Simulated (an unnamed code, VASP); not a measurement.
# CaS (Oldhamite): VASP beside the unnamed code

Wanted: the spread between two codes on one cell, functional and k mesh.

Calculated with the unnamed code; plane waves, with VASP 6.6.1 beside it; single point at PBEsol.

The database entry behind the starting cell differs from later determinations by our own check (0.1 to 0.3 % short, probably kX units), so it need not match the best structure at ambient conditions.

## (1) The starting structure

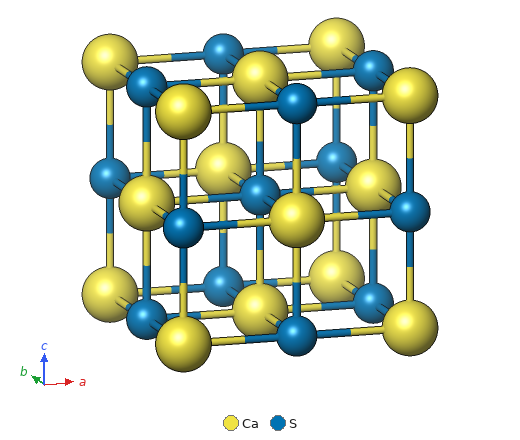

The starting structure, seen slightly off an axis (calcium yellow, sulfur blue). This picture shows the conventional cell, with its axes. Some periodic images of atoms are drawn too.

As a file:

```xyz
2
Lattice="0.0000 2.8430 2.8430 2.8430 0.0000 2.8430 2.8430 2.8430 0.0000" Properties=species:S:1:pos:R:3 pbc="T T T"
Ca    0.0000    0.0000    0.0000
S     2.8430    2.8430    2.8430
```

## (2) VASP: single point, PBEsol

A single point gives forces, pressure and levels at one fixed geometry, so differences don't come from the geometry; what else differs is listed under the comparison.

Lines of VASP's logs that name or quote its potential files are left out.

The input, INCAR:

```
SYSTEM = CaS
PREC = Accurate
ENCUT = 400
EDIFF = 1E-05
NELM = 100
ISMEAR = 0
SIGMA = 0.05
LREAL = .FALSE.
ALGO = Normal
GGA = PS
NBANDS = 14
LORBIT = 11
LWAVE = .FALSE.
LCHARG = .FALSE.
KPAR = 4
```

The input, POSCAR:

```
CaS
1.0
    0.0000000000      2.8430000000      2.8430000000
    2.8430000000      0.0000000000      2.8430000000
    2.8430000000      2.8430000000      0.0000000000
Ca S
1 1
Direct
    0.0000000000      0.0000000000      0.0000000000
    0.5000000000      0.5000000000      0.5000000000
```

The input, KPOINTS:

```
Automatic mesh
0
Gamma
6 6 6
0 0 0
```

The projector-augmented-wave data sets are Ca_sv and S (PBE family, release 64).

Run with:

```bash
> mpirun -np 4 vasp_std
```

Numbers of over 12 decimals in the logs are rounded to 6 here.

What it wrote:

```text
[banner, memory and clock lines left out]
running    4 mpi-ranks, on    1 nodes
 distrk:  each k-point on    1 cores,    4 groups
 distr:  one band on    1 cores,    1 groups

 POSCAR found type information on POSCAR CaS
 POSCAR found :  2 types and       2 ions
|                                                                             |
|               ----> ADVICE to this user running VASP <----                  |
|                                                                             |
|     You enforced a specific xc type in the INCAR file but a different       |
|     [... a line on the potential file left out ...]
|     I HOPE YOU KNOW WHAT YOU ARE DOING!                                     |
|                                                                             |

 LDA part: xc-table for (Slater+PW92), standard interpolation
 POSCAR, INCAR and KPOINTS ok, starting setup
 FFT: planning ... GRIDC
 FFT: planning ... GRID_SOFT
 FFT: planning ... GRID
 WAVECAR not read
 entering main loop
       N       E                     dE             d eps       ncg     rms          rms(c)
DAV:   1     0.904124258121E+02    0.90412E+02   -0.66037E+03   448   0.880E+02
DAV:   2    -0.689769010901E+01   -0.97310E+02   -0.93044E+02   550   0.230E+02
DAV:   3    -0.109227123351E+02   -0.40250E+01   -0.39990E+01   580   0.466E+01
DAV:   4    -0.111396332724E+02   -0.21692E+00   -0.21674E+00   690   0.963E+00
DAV:   5    -0.111410830163E+02   -0.14497E-02   -0.14497E-02   550   0.893E-01    0.486E+00
DAV:   6    -0.109222164211E+02    0.21887E+00   -0.39674E-01   526   0.330E+00    0.313E+00
DAV:   7    -0.109083448839E+02    0.13872E-01   -0.94469E-02   620   0.197E+00    0.145E+00
DAV:   8    -0.109098204755E+02   -0.14756E-02   -0.13095E-02   520   0.991E-01    0.161E-01
DAV:   9    -0.109096828758E+02    0.13760E-03   -0.89941E-04   572   0.260E-01    0.751E-02
DAV:  10    -0.109098115548E+02   -0.12868E-03   -0.18153E-04   634   0.981E-02    0.167E-02
DAV:  11    -0.109098207213E+02   -0.91665E-05   -0.27670E-05   500   0.541E-02
   1 F= -.10909821E+02 E0= -.10909821E+02  d E =-.898814E-11
```

OUTCAR, selected parts (step 2):

```text
ion  position               nearest neighbor table
   1  0.000  0.000  0.000-   2 2.84   2 2.84   2 2.84   2 2.84   2 2.84   2 2.84
   2  0.500  0.500  0.500-   1 2.84   1 2.84   1 2.84   1 2.84   1 2.84   1 2.84

  LATTYP: Found a face centered cubic cell.
 ALAT       =     5.6860000000

 Subroutine GETGRP returns: Found 48 space group operations
 (whereof 48 operations were pure point group operations)

The static configuration has the point symmetry O_h .

 Found     16 irreducible k-points:

   k-points           NKPTS =     16   k-points in BZ     NKDIM =     16   number of bands    NBANDS=     14

   dimension x,y,z NGX =    28 NGY =   28 NGZ =   28
   dimension x,y,z NGXF=    56 NGYF=   56 NGZF=   56

   ENCUT  =  400.0 eV  29.40 Ry    5.42 a.u.   6.56  6.56  6.56*2*pi/ulx,y,z

   NELECT =      16.0000    total number of electrons

 k-points in reciprocal lattice and weights: Automatic mesh
   0.00000000  0.00000000  0.00000000       0.005
   0.16666667  0.00000000  0.00000000       0.037
   0.33333333  0.00000000  0.00000000       0.037
   0.50000000  0.00000000  0.00000000       0.019
   0.16666667  0.16666667  0.00000000       0.028
   0.33333333  0.16666667  0.00000000       0.111
   0.50000000  0.16666667  0.00000000       0.111
  -0.33333333  0.16666667  0.00000000       0.111
  -0.16666667  0.16666667  0.00000000       0.056
[...]
-0.33333333  0.33333333  0.16666667       0.111
  -0.33333333  0.50000000  0.16666667       0.056

 average (electrostatic) potential at core
       1 -45.0833       2 -86.8786

 E-fermi :   2.8928

 k-point     1 :       0.0000    0.0000    0.0000
  band No.  band energies     occupation
    ...
      4     -17.3584      2.00000
      5      -8.6631      2.00000
      6       2.6831      2.00000
      7       2.6831      2.00000
      8       2.6831      2.00000
      9       6.6802      0.00000
     10       6.7686      0.00000
     11       6.7686      0.00000
     12       6.7686      0.00000
     13       7.4017      0.00000
    ...

 k-point     2 :       0.1667    0.0000    0.0000
  band No.  band energies     occupation
    ...
      4     -17.3619      2.00000
      5      -8.4706      2.00000
      6       1.6026      2.00000
      7       2.3040      2.00000
      8       2.3040      2.00000
      9       6.7554      0.00000
     10       7.1672      0.00000
     11       7.1672      0.00000
     12       7.9514      0.00000
     13       8.1169      0.00000
    ...

 k-point     3 :       0.3333    0.0000    0.0000
  band No.  band energies     occupation
    ...
      4     -17.3689      2.00000
      5      -8.0527      2.00000
      6       0.1234      2.00000
      7       1.7296      2.00000
      8       1.7296      2.00000
      9       7.1023      0.00000
     10       8.1193      0.00000
     11       8.1193      0.00000
     12       9.2768      0.00000
     13       9.6537      0.00000
    ...

  Total       -0.4023539     -0.4023539     -0.4023539      0.0000000      0.0000000     -0.0000000
  in kB      -14.0267874    -14.0267874    -14.0267874      0.0000000      0.0000000     -0.0000000
  external PRESSURE =     -14.0267874 kB  Pullay stress =       0.0000000 kB

  energy-cutoff  :      400.00
  volume of cell :       45.96
      direct lattice vectors                 reciprocal lattice vectors
     0.000000000  2.843000000  2.843000000    -0.175870559  0.175870559  0.175870559
     2.843000000  0.000000000  2.843000000     0.175870559 -0.175870559  0.175870559
     2.843000000  2.843000000  0.000000000     0.175870559  0.175870559 -0.175870559

 POSITION                                       TOTAL-FORCE (eV/Angst)
 -----------------------------------------------------------------------------------
      0.00000      0.00000      0.00000         0.000000      0.000000      0.000000
      2.84300      2.84300      2.84300        -0.000000     -0.000000     -0.000000
 -----------------------------------------------------------------------------------
    total drift:                                0.000000      0.000000      0.000000

  FREE ENERGIE OF THE ION-ELECTRON SYSTEM (eV)
  ---------------------------------------------------
  free  energy   TOTEN  =       -10.9098207213 eV

  energy  without entropy=      -10.9098207213  energy(sigma->0) =      -10.90982072

 total charge
# of ion       s       p       d       tot
------------------------------------------
    1        2.033   5.855   0.247   8.134
    2        1.309   2.448   0.000   3.757
--------------------------------------------------
tot          3.342   8.303   0.247  11.891

[... 3 further parts left out ...]
```

The run ends at a pressure of -1.40 GPa.

## (3) the unnamed code: single point, PBEsol

The unnamed code runs on its default PAW (the set named soft_2) files.

The same cell, functional, mesh and smearing now go to the unnamed code, which takes its cutoff from its data sets.

The input, input.yaml:

```yaml
crystal:
  lattice:
    - [0.0, 2.843, 2.843]
    - [2.843, 0.0, 2.843]
    - [2.843, 2.843, 0.0]
  atoms:
    - { symbol: Ca, position: [0.0, 0.0, 0.0] }
    - { symbol: S, position: [0.5, 0.5, 0.5] }
hamiltonian:
  xc: pbesol
  pseudopotentials: { kind: paw }
kpoints:
  mp_grid: { grid: [6, 6, 6] }
scf:
  occupations: { method: gaussian, width: 0.05 }
  n_extra_bands: 4
output:
  forces: true
  stress: true
  eigenvalues: true
```

Run with:

```bash
> dft run input.yaml --threads 2 --pin off --max-ram 4608MiB --backend cpu --events-out ev --progress --plain --runs-dir out
```

What it wrote:

```text
scf.n_extra_bands = 4 over 8 filled bands (N_el = 16.0): the run solves 12 bands
Engine: dft, aarch64-unknown-linux-gnu
Pseudopotentials: kind: paw
Pseudopotential: Ca, paw, valence charge 10, recommended cutoff 420 eV (normal), Ca.paw
Pseudopotential: S, paw, valence charge 6, recommended cutoff 420 eV (normal), S.paw
Functional definition: PBEsol
  exchange = pbesol_x
  correlation = pbesol_c
Crystal: 2 atoms, lattice volume = 45.958 Å³
Basis set: ecut = 420 eV, 893 PW (Γ), exchange–correlation on 54×54×54 points (8 copies of the dense FFT grid, shifted against one another)
Bands: 12, of which v1, the nominal top of the filled ones, is band 8 counted from 1 (7 counted from 0)
Symmetry: 48 space group operations
Space group: Fm-3m (ITA 225), of the structure as read, at distance tolerance 3.6e-5 Å
k-points: 16 of 216
Non-local potential: Ca, projectors of the file, l = 0: 3, l = 1: 2, l = 2: 2
Non-local potential: S, projectors of the file, l = 0: 2, l = 1: 2, l = 2: 2
PAW form: soft (Blöchl's): semilocal exchange-correlation on the pseudo side does not see the compensation charge
PAW frozen core: Ca, regenerated for the run's functional, and the local potential with it (the file was generated under x = pbe(κ = 0.804, μ = 0.219515), c = pbe(β = 0.066725))
PAW frozen core: S, regenerated for the run's functional, and the local potential with it (the file was generated under x = pbe(κ = 0.804, μ = 0.219515), c = pbe(β = 0.066725))
PAW one-centre angular grid: Ca, 110 points (default); XC on 64 Gauss nodes
PAW one-centre angular grid: S, 110 points (default); XC on 64 Gauss nodes
Initial density: superposition of atomic densities (neutral atoms: chi_scale 0, normalization atom), corrected by the library's trained network
Initial wavefunctions: pseudopotential atomic-orbital guess
Functional: x = pbesol(κ = 0.804, μ = 0.123457), c = pbesol(β = 0.046)
SCF iter   1: F=—  HF=-2683.050700 eV  |F-HF|=—  |Δ(HF+E_count)|=         —  Δρ=4.19e-3  dr2=1.31e-2  ethr=1.77e-3  ⟨swp⟩=6.8  Hψ=1310  notcnv=0
preconditioner: auto → none  [insulator: Δε(μ)=2.141 eV  Ē_g=16.198 eV  σ=0.050 eV  W_gap=1.00  n_scr=14 (ndim 8)  ℏωp=20.5 eV  f_vac=0.000  D(μ)=0.00/eV (n_scr^D=0)  ε∞_Penn≈2.6]
SCF iter   2: F=—  HF=-2683.046693 eV  |F-HF|=—  |Δ(HF+E_count)|=   4.01e-3  Δρ=1.25e-3  dr2=5.06e-4  ethr=8.19e-5  ⟨swp⟩=2.1  Hψ=428  notcnv=0
SCF iter   3: F=—  HF=-2683.046606 eV  |F-HF|=—  |Δ(HF+E_count)|=   8.64e-5  Δρ=5.18e-4  dr2=9.49e-5  ethr=3.16e-6  ⟨swp⟩=2.4  Hψ=303  notcnv=0
SCF iter   4: F=—  HF=-2683.046633 eV  |F-HF|=—  |Δ(HF+E_count)|=   2.71e-5  Δρ=1.61e-4  dr2=6.38e-6  ethr=5.93e-7  ⟨swp⟩=1.9  Hψ=217  notcnv=0
iter 5 did not close the SCF: its close was put off for the readings that it lacked (scf_convergence_deferred on its scf_iter line)
SCF iter   5: F=-2683.046635 eV  HF=-2683.046635 eV  |F-HF|=2.65e-8  |Δ(HF+E_count)|=   1.83e-6  Δρ=1.17e-5  dr2=5.03e-8  ethr=3.99e-8  ⟨swp⟩=2.5  Hψ=276  notcnv=0
SCF iter   6: F=-2683.046635 eV  HF=-2683.046635 eV  |F-HF|=3.09e-10  |Δ(HF+E_count)|=   3.90e-8  Δρ=1.72e-6  dr2=1.00e-9  ethr=3.14e-10  ⟨swp⟩=2.3  Hψ=669  notcnv=0
SCF 1 converged in 6 iterations: F = -2683.046635 eV  dr2 = 1.00e-9
  greatest PAW one-centre occupation: 0.995 electrons in one spin orbital (limit 2), on the Ca atom at site 0 (counted from 0), in its partial waves of l = 0
SCF converged after 6 iterations
Free energy (F): -2683.046635 eV
Harris-Foulkes:  -2683.046635 eV  (|F-HF|=3.09e-10)
Internal energy: -2683.046635 eV  (E = F + TS)
E sigma→0 (E₀):  -2683.046635 eV
Fermi energy:    7.049631 eV
--- Per-component energies (eV) ---
  E_band       = -134.170535
  E_kinetic    = 385.699621
  E_local      = -821.382085  (includes V_loc(G=0)·N_el)
  E_nonlocal   = 92.836200
  E_hartree    = 268.872600
  E_xc         = -233.145091
  E_vxc        = -259.279085  (∫ρ·V_xc dr)
  E_paw        = -1420.974529  (= ΣΔE_a)
  E_vpaw       = -69.790227  (= ΣTr[D̂ρ^β])
  E_aug_tail   = -0.000004  (compensation charges beyond the density's cutoff)
  E_ewald      = -955.134092
  E_core_change = 0.180744  (= ΣΔE_core)
  E_smearing   = -0.000000  (= −TS)
  E_closure    = -0.000000  (closes the sum)
  Σ components = -2683.046635   (vs F -2683.046635, Δ=0.00e0)
--- Forces (eV/Å), atoms counted from 1 ---
  atom   1  Ca    -0.00000000     0.00000000     0.00000000
  atom   2  S      0.00000000     0.00000000    -0.00000000
  max |Σ_I F_I| component: 3.55e-30 eV/Å
--- Stress (GPa, compression-positive) ---
       -1.622427      -0.000000      -0.000000
        0.000000      -1.622427       0.000000
        0.000000       0.000000      -1.622427
  P = ⅓ Tr σ = -1.6224 GPa (-16.224 kbar)
--- Band table (eV; the first three rows and the last of 16) ---
  k-point 0: bands = [... 4 lower, -5.4034, 5.9360, 5.9360, 5.9360, 9.9386, 10.0213, 10.0213, 10.0213]
  k-point 1: bands = [... 4 lower, -5.2121, 4.8581, 5.5595, 5.5595, 10.0081, 10.4185, 10.4185, 11.2080]
  k-point 2: bands = [... 4 lower, -4.7967, 3.3819, 4.9883, 4.9883, 10.3517, 11.3695, 11.3695, 12.5307]
  k-point 15: bands = [... 4 lower, -4.6718, 3.8241, 4.4912, 4.5224, 9.5113, 11.7894, 11.8034, 12.4526]
```

It took 0.42 s on 2 threads of Arm Neoverse V2, shared host; peak memory 0.27 GiB.

The run ends at a pressure of -1.62 GPa.

## (4) Differences

Known differences besides the PAW data sets themselves: the cutoff is 420 eV in the unnamed code and 400 eV in VASP; the unnamed code makes its cores anew for this functional, VASP keeps those of its PBE data sets; VASP leaves aspherical gradient terms in its spheres out (LASPH is not set), the unnamed code keeps them. Total energies have different zeros and are not compared.

Compared:

```csv
quantity,unnamed code,VASP,difference
pressure (GPa),-1.62,-1.40,-0.22
gap on the k mesh (eV),2.227,2.222,+0.005
```

## (5) Results

```yaml
difference_in_gap_on_the_k_mesh_single_point_pbesol: 0.0051 eV
```

What this shows: The difference in gap on the k mesh is 0.0051 eV (single point, PBEsol), within the 0.08 eV picked in this series as the mark of a large difference. Differences of this kind measure data sets and numerical settings, not the functional's error against experiment.

[Lines on the potential files, build, host, timing and source positions are cut from VASP's logs without a mark.]

[Logs are printed without paths, hosts, clocks, repeated set-up lines and the standing remarks that a program may print on its own settings, such as how far it seeks lower states.]

[Hosts, paths, dates, database ids (printed as entryN), source tags and the programs' standing remarks are cut or masked in the printed files.]
